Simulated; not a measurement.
# Bands of CdF₂ along high-symmetry lines

A single layer of CdF₂ with a hexagonal cell, 2.0 Å from its lowest to its highest nuclei, with a = 3.551 Å in the plane. The bands below were computed with PBE (a plane-wave cutoff of 420 eV and 9 × 9 × 1 k-points). Zero is the top of the valence band.

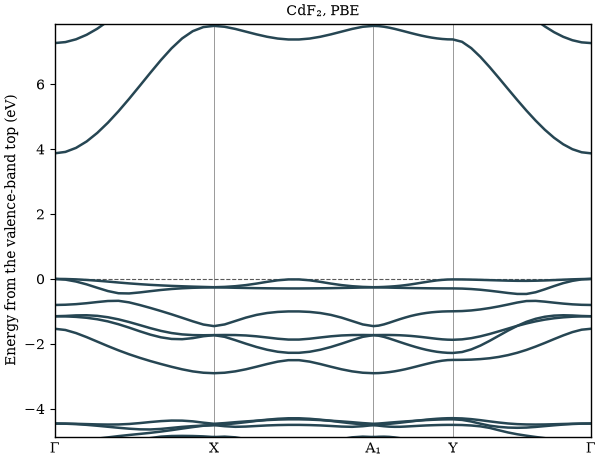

## Questions

1. Where on the path does the valence band peak?
2. Where is the bottom of the conduction band?
3. Is the gap on this path direct, and how large is it?

## Answers

1. At Γ.
2. At Γ.
3. Direct, 3.87 eV.

Gaps from PBE tend to fall short of measured ones, often by a third or more. Spin–orbit coupling isn't included.

Cost of the run (SCF and bands, PBE, CdF2, 3 atoms, k-mesh 9×9×1, cutoff 420 eV): 14 s of wall time on 4 threads of Intel Xeon Platinum 8259CL at 2.50GHz (Skylake/Cascade Lake), shared host.
